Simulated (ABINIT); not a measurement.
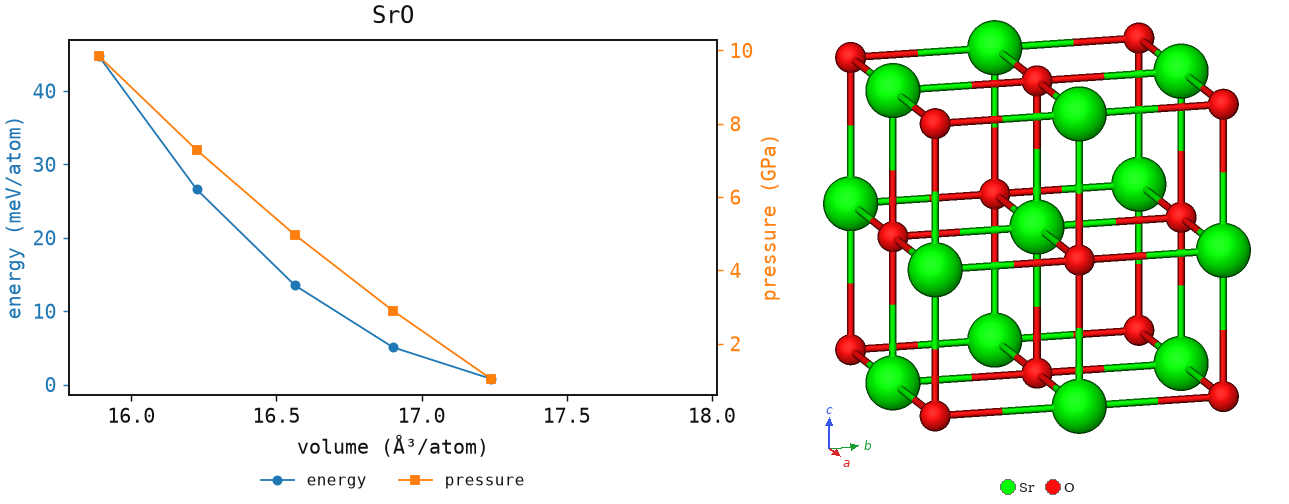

Plotted: energy and pressure against volume for SrO, space group Fm-3m (No. 225). The conventional cell is drawn beside the plot.

Cell as given: a = 3.629 Å, b = 3.629 Å, c = 3.629 Å, α = 60.00°, β = 60.00°, γ = 60.00°; 2 atoms.

Method: plane-wave DFT, no spin polarisation; energies at scaled volumes of the given cell, shape and fractions fixed, counted from the fit's minimum, third-order Birch-Murnaghan fit (ABINIT 10.8.3). Level: PBE.

k mesh 9×9×9; occupations Fermi–Dirac; smearing width 0.05 eV; potentials SPMS NC PBE v1.0; wave cutoff 1088 eV.

The points at volume 17.58 Å³/atom and 17.92 Å³/atom are left out of the plot. What values does the calculation give there?

```json
{"volume (Å³/atom)": "17.58", "energy (meV/atom)": "0.20", "pressure (GPa)": "-0.63"}
{"volume (Å³/atom)": "17.92", "energy (meV/atom)": "2.97", "pressure (GPa)": "-2.13"}
```

Keep in mind: pressures at fixed basis lie under the slope of the energies.

Cost: the PBE equation of state behind this (2 atoms in its input) took 3.7 min on one thread of Arm Neoverse V1. The command was `abinit run.abi > log 2>&1`. The host was shared with other jobs, which can slow a run.
